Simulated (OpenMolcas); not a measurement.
**Mn³⁺: multiconfigurational calculation**

- system: Mn³⁺, among 6 point charges of −2 e at 1.97 Å, octahedron (Oh), whose field is part of the energies.
- method: state-averaged SS-CASPT2, IPEA shift 0.25, imaginary shift 0.1 hartree, closed shells 3s 3p correlated, active space 4 electrons in the shell 3d, basis ANO-RCC-VDZP, DKH2 scalar Hamiltonian, spin-orbit coupling by RASSI with atomic mean-field integrals (OpenMolcas)

**Summary**

- outcome: converged; degenerate states are split by up to 271 cm⁻¹
- energy of the lowest spin-free term: −1165.34814 hartree
- energy of the lowest spin-orbit level: −1165.34852 hartree
- CASPT2 correlation energy: −0.2619 hartree
- largest spread among components of a term: 270.8 cm⁻¹
- lowest reference weight: 0.945
- hardware: 1 thread of Arm Neoverse V1, 24 GiB of memory available, shared host
- wall time: 7.1 s

**Remarks**

The components of ³T1, which symmetry makes degenerate, are split by 271 cm⁻¹ in CASPT2, and those of 14 more by over 50 cm⁻¹. This is an artefact; the levels of such states rest on averages and are uncertain by about as much. To bear in mind: orbital doublet at a regular site, Jahn-Teller distortion not allowed for; point charges lack covalency, field too small at true ligand charges; small active space favours high spin, ground spin may be wrong.

**The input**
```
&GATEWAY
Coord
1

Mn 0.0 0.0 0.0
Basis=ANO-RCC-VDZP
Group=XYZ
NoMove
AngMom=0.0 0.0 0.0
AMFI
XField
3 Angstrom 0
1.970000 0.000000 0.000000 -2.000000
0.000000 1.970000 0.000000 -2.000000
0.000000 0.000000 1.970000 -2.000000
&SEWARD
&RASSCF
FileOrb=start.orb
Symmetry=1
Spin=5
nActEl=4 0 0
Inactive=3 6
Ras2=5 0
CIRoot=5 5 1
SDav=5
CIMx=300
Iter=120 100
PrWF=0.3
OrbListing=Nothing
MaxOrb=0
>>> COPY $Project.JobIph JOB001
&RASSCF
FileOrb=start.orb
Symmetry=1
Spin=3
nActEl=4 0 0
Inactive=3 6
Ras2=5 0
CIRoot=45 45 1
SDav=45
CIMx=300
Iter=120 100
PrWF=0.3
OrbListing=Nothing
MaxOrb=0
>>> COPY $Project.JobIph JOB002
&RASSCF
FileOrb=start.orb
Symmetry=1
Spin=1
nActEl=4 0 0
Inactive=3 6
Ras2=5 0
CIRoot=50 50 1
SDav=50
CIMx=300
Iter=120 100
PrWF=0.3
OrbListing=Nothing
MaxOrb=0
>>> COPY $Project.JobIph JOB003
&RASSI
NrOfJobIphs=3 5 45 50
1 2 3 4 5
1 2 3 4 5 6 7 8 9 10 11 12 13 14 15 16 17 18 19 20 21 22 23 24 25 26 27
28 29 30 31 32 33 34 35 36 37 38 39 40 41 42 43 44 45
1 2 3 4 5 6 7 8 9 10 11 12 13 14 15 16 17 18 19 20 21 22 23 24 25 26 27
28 29 30 31 32 33 34 35 36 37 38 39 40 41 42 43 44 45 46 47 48 49 50
IphNames
JOB001
JOB002
JOB003
EJob
SpinOrbit
DIPRint=1.0
SOCoupling=1000.0
Subsets=2
Property=9
'ANGMOM' 1 'ANGMOM' 2 'ANGMOM' 3 'MLTPL  1' 1 'MLTPL  1' 2 'MLTPL  1' 3
'AMFI' 1 'AMFI' 2 'AMFI' 3
SOProperty=3
'ANGMOM' 1 'ANGMOM' 2 'ANGMOM' 3
>>> COPY JOB001 $Project.JobIph
&CASPT2
Multistate=5 1 2 3 4 5
NoMult
Frozen=2 3
IPEA=0.25
Imaginary=0.1
MaxIter=60
WThr=0.0 0.3 0.05
PrWF=0.5
NoMix
>>> COPY JOB002 $Project.JobIph
&CASPT2
Multistate=45 1 2 3 4 5 6 7 8 9 10 11 12 13 14 15 16 17 18 19 20 21 22
23 24 25 26 27 28 29 30 31 32 33 34 35 36 37 38 39 40 41 42 43 44 45
NoMult
Frozen=2 3
IPEA=0.25
Imaginary=0.1
MaxIter=60
WThr=0.0 0.3 0.05
PrWF=0.5
NoMix
>>> COPY JOB003 $Project.JobIph
&CASPT2
Multistate=50 1 2 3 4 5 6 7 8 9 10 11 12 13 14 15 16 17 18 19 20 21 22
23 24 25 26 27 28 29 30 31 32 33 34 35 36 37 38 39 40 41 42 43 44 45 46
47 48 49 50
NoMult
Frozen=2 3
IPEA=0.25
Imaginary=0.1
MaxIter=60
WThr=0.0 0.3 0.05
PrWF=0.5
NoMix
```

The file start.orb holds starting orbitals from an earlier step. A driver script formed the levels outside the program, from RASSI's spin-orbit matrix and the CASPT2 energies (for multi-state variants, the effective Hamiltonian), averaged over the components of each term or state. The log and the time are those of the CASPT2 step.

Command:
```bash
OMP_NUM_THREADS=1 MOLCAS_MEM=1689 MOLCAS_PROJECT=a pymolcas a.inp > a.log  # once for each step of the input, in one work folder
```

**Output (extracts)**
```
--- CASPT2 ---
Orbital specifications:
      -----------------------

      Symmetry species                           1   2
                                                ag  au
      Frozen orbitals                            2   3
      Inactive orbitals                          1   3
      Active orbitals                            5   0
      Secondary orbitals                         7  13
      Deleted orbitals                           0   0
      Number of basis functions                 15  19
Type of calculation                        SS-CASPT2
      Fock operator                              state-specific
      IPEA shift                                 0.25
      Real shift                                 0.00
      Imaginary shift                            0.10
      The input orbitals will be transformed to quasi-canonical
Reference energy:       -1165.0862615124
      E2 (Non-variational):      -0.2617715512
      Shift correction:          -0.0000770157
      E2 (Variational):          -0.2618485669
      Total energy:           -1165.3481100793
      Residual norm:              0.0000008958
      Reference weight:           0.96033
      Contributions to the CASPT2 correlation energy
      Active & Virtual Only:         -0.0329092625
      One Inactive Excited:          -0.1274015609
      Two Inactive Excited:          -0.1014607278
Reference energy:       -1165.0862615124
      E2 (Non-variational):      -0.2618342850
      Shift correction:          -0.0000771800
      E2 (Variational):          -0.2619114650
      Total energy:           -1165.3481729774
      Residual norm:              0.0000003876
      Reference weight:           0.96031
      Contributions to the CASPT2 correlation energy
      Active & Virtual Only:         -0.0329088269
      One Inactive Excited:          -0.1274665012
      Two Inactive Excited:          -0.1014589569
::    CASPT2 Root  1     Total energy:  -1165.34811008
::    CASPT2 Root  2     Total energy:  -1165.34817298
::    CASPT2 Root  3     Total energy:  -1165.32843878
::    CASPT2 Root  4     Total energy:  -1165.32843878
::    CASPT2 Root  5     Total energy:  -1165.32842995
--- CASPT2 ---
Orbital specifications:
      -----------------------

      Symmetry species                           1   2
                                                ag  au
      Frozen orbitals                            2   3
      Inactive orbitals                          1   3
      Active orbitals                            5   0
      Secondary orbitals                         7  13
      Deleted orbitals                           0   0
      Number of basis functions                 15  19
Type of calculation                        SS-CASPT2
      Fock operator                              state-specific
      IPEA shift                                 0.25
      Real shift                                 0.00
      Imaginary shift                            0.10
      The input orbitals will be transformed to quasi-canonical
Reference energy:       -1164.9885079922
      E2 (Non-variational):      -0.2664382867
      Shift correction:          -0.0000877894
      E2 (Variational):          -0.2665260761
      Total energy:           -1165.2550340683
      Residual norm:              0.0000002268
      Reference weight:           0.95888
      Contributions to the CASPT2 correlation energy
      Active & Virtual Only:         -0.0350820494
      One Inactive Excited:          -0.1314481749
      Two Inactive Excited:          -0.0999080624
Reference energy:       -1164.9885079922
      E2 (Non-variational):      -0.2664864064
      Shift correction:          -0.0000878225
      E2 (Variational):          -0.2665742289
      Total energy:           -1165.2550822210
      Residual norm:              0.0000002270
      Reference weight:           0.95887
      Contributions to the CASPT2 correlation energy
      Active & Virtual Only:         -0.0350825553
      One Inactive Excited:          -0.1314941538
      Two Inactive Excited:          -0.0999096974
::    CASPT2 Root  1     Total energy:  -1165.25503407
::    CASPT2 Root  2     Total energy:  -1165.25508222
::    CASPT2 Root  3     Total energy:  -1165.25510154
::    CASPT2 Root  4     Total energy:  -1165.24502001
::    CASPT2 Root  5     Total energy:  -1165.24477336
::    CASPT2 Root  6     Total energy:  -1165.24623248
::    CASPT2 Root  7     Total energy:  -1165.24623616
::    CASPT2 Root  8     Total energy:  -1165.24624366
::    CASPT2 Root  9     Total energy:  -1165.24149937
::    CASPT2 Root 10     Total energy:  -1165.24151900
::    CASPT2 Root 11     Total energy:  -1165.24151981
::    CASPT2 Root 12     Total energy:  -1165.23880480
::    CASPT2 Root 13     Total energy:  -1165.22570689
::    CASPT2 Root 14     Total energy:  -1165.22555018
::    CASPT2 Root 15     Total energy:  -1165.22545210
::    CASPT2 Root 16     Total energy:  -1165.22936882
::    CASPT2 Root 17     Total energy:  -1165.22253710
::    CASPT2 Root 18     Total energy:  -1165.22247685
::    CASPT2 Root 19     Total energy:  -1165.22241438
::    CASPT2 Root 20     Total energy:  -1165.21843393
::    CASPT2 Root 21     Total energy:  -1165.21860337
::    CASPT2 Root 22     Total energy:  -1165.21383513
::    CASPT2 Root 23     Total energy:  -1165.21389445
::    CASPT2 Root 24     Total energy:  -1165.21392136
::    CASPT2 Root 25     Total energy:  -1165.20001089
::    CASPT2 Root 26     Total energy:  -1165.20018583
::    CASPT2 Root 27     Total energy:  -1165.20034759
::    CASPT2 Root 28     Total energy:  -1165.19999420
::    CASPT2 Root 29     Total energy:  -1165.19999564
::    CASPT2 Root 30     Total energy:  -1165.19996654
--- CASPT2 ---
Orbital specifications:
      -----------------------

      Symmetry species                           1   2
                                                ag  au
      Frozen orbitals                            2   3
      Inactive orbitals                          1   3
      Active orbitals                            5   0
      Secondary orbitals                         7  13
      Deleted orbitals                           0   0
      Number of basis functions                 15  19
Type of calculation                        SS-CASPT2
      Fock operator                              state-specific
      IPEA shift                                 0.25
      Real shift                                 0.00
      Imaginary shift                            0.10
      The input orbitals will be transformed to quasi-canonical
Reference energy:       -1164.9358172622
      E2 (Non-variational):      -0.2710041143
      Shift correction:          -0.0000885717
      E2 (Variational):          -0.2710926860
      Total energy:           -1165.2069099483
      Residual norm:              0.0000002448
      Reference weight:           0.95806
      Contributions to the CASPT2 correlation energy
      Active & Virtual Only:         -0.0355723948
      One Inactive Excited:          -0.1356167485
      Two Inactive Excited:          -0.0998149711
Reference energy:       -1164.9358172622
      E2 (Non-variational):      -0.2709872682
      Shift correction:          -0.0000885441
      E2 (Variational):          -0.2710758123
      Total energy:           -1165.2068930745
      Residual norm:              0.0000002414
      Reference weight:           0.95807
      Contributions to the CASPT2 correlation energy
      Active & Virtual Only:         -0.0355663453
      One Inactive Excited:          -0.1356099997
      Two Inactive Excited:          -0.0998109232
::    CASPT2 Root  1     Total energy:  -1165.20690995
::    CASPT2 Root  2     Total energy:  -1165.20689307
::    CASPT2 Root  3     Total energy:  -1165.20788132
::    CASPT2 Root  4     Total energy:  -1165.20473843
::    CASPT2 Root  5     Total energy:  -1165.20446799
::    CASPT2 Root  6     Total energy:  -1165.19489867
::    CASPT2 Root  7     Total energy:  -1165.19797925
::    CASPT2 Root  8     Total energy:  -1165.19867214
::    CASPT2 Root  9     Total energy:  -1165.19808425
::    CASPT2 Root 10     Total energy:  -1165.20047013
::    CASPT2 Root 11     Total energy:  -1165.19324815
::    CASPT2 Root 12     Total energy:  -1165.19438299
::    CASPT2 Root 13     Total energy:  -1165.19329928
::    CASPT2 Root 14     Total energy:  -1165.17434612
::    CASPT2 Root 15     Total energy:  -1165.17486066
::    CASPT2 Root 16     Total energy:  -1165.17480908
::    CASPT2 Root 17     Total energy:  -1165.18141300
::    CASPT2 Root 18     Total energy:  -1165.18162414
::    CASPT2 Root 19     Total energy:  -1165.17301125
::    CASPT2 Root 20     Total energy:  -1165.15612163
::    CASPT2 Root 21     Total energy:  -1165.15607219
::    CASPT2 Root 22     Total energy:  -1165.15704340
::    CASPT2 Root 23     Total energy:  -1165.16189443
::    CASPT2 Root 24     Total energy:  -1165.16199462
::    CASPT2 Root 25     Total energy:  -1165.13922326
::    CASPT2 Root 26     Total energy:  -1165.13750406
::    CASPT2 Root 27     Total energy:  -1165.13775728
::    CASPT2 Root 28     Total energy:  -1165.13779573
::    CASPT2 Root 29     Total energy:  -1165.12293717
::    CASPT2 Root 30     Total energy:  -1165.12279529
```

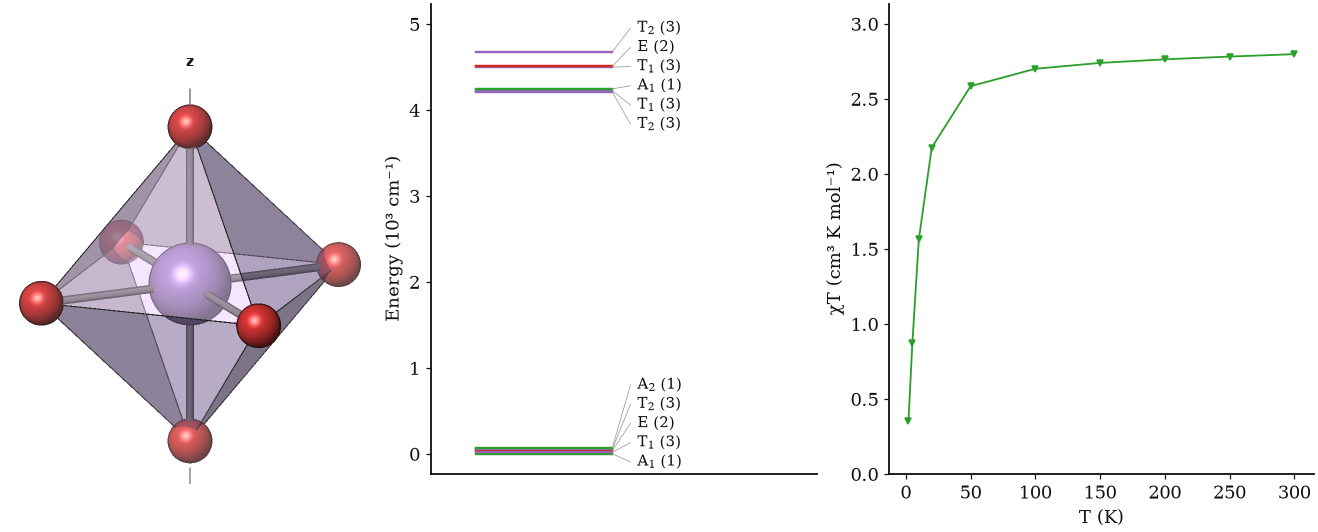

Mn³⁺ (3d⁴) among 6 point charges of −2 e at 1.97 Å, arranged as: octahedron (Oh), with its levels and susceptibility. Labels give the representation in O, Td, D4 or D3 as the site allows (double group for half-integer spin) where it could be assigned and, in brackets, the degeneracy; spin-free states, where drawn, share the zero of the spin-orbit levels. Powder susceptibility by Van Vleck's formula. The ground level is A₁, non-degenerate, 100 % from states of spin multiplicity 5. The next level lies at 20 cm⁻¹ (T₁). χT is 0.350 cm³ K mol⁻¹ at 2 K and 2.80 at 300 K, an effective moment of 4.73 μB.
